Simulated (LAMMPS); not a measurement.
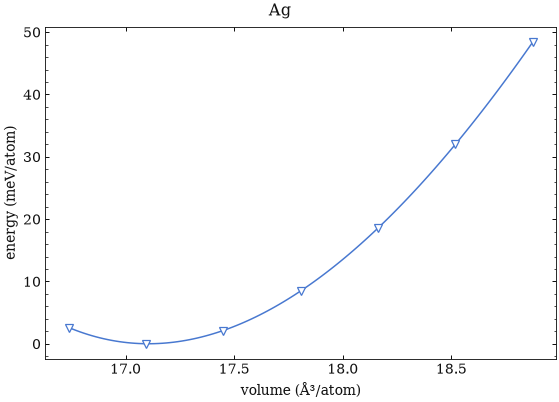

Plotted: energy against volume for Ag, space group P6_3/mmc (No. 194).

Starting cell:
```xyz
2
Lattice="2.9300 0.0000 0.0000 -1.4650 2.5375 0.0000 0.0000 0.0000 4.7900" Properties=species:S:1:pos:R:3 pbc="T T T"
Ag    1.4650    0.8458    3.5925
Ag    0.0000    1.6916    1.1975
```

Computed with LAMMPS 22 Jul 2025 update 4: interatomic potential or force field; energies at scaled volumes of the given cell, shape and fractions fixed unless a setting frees them, counted from the fit's minimum, third-order Birch-Murnaghan fit.

```
   setting      value
    method        EAM
potentials  Ag_u3.eam
```

From this curve and the settings, what does the calculation give for the pressure at the same points?

The pressure falls from 2.33 GPa at volume 16.74 Å³/atom to −7.98 GPa at 18.87 Å³/atom, and changes sign near 17.10 Å³/atom.

```
volume (Å³/atom)  pressure (GPa)
           16.74            2.33
           17.09            0.02
           17.45           -1.93
           17.81           -3.74
           18.16           -5.33
           18.52           -6.74
           18.87           -7.98
```

Limits of the calculation: shape and atomic fractions are frozen while scaling, which makes layered, chain and framework solids too stiff.

The LAMMPS run behind this needed 0.08 s on one thread of Arm Neoverse V2. Command: `lmp -in in.lammps -log none -nocite`. The host was shared, so the time is rough.
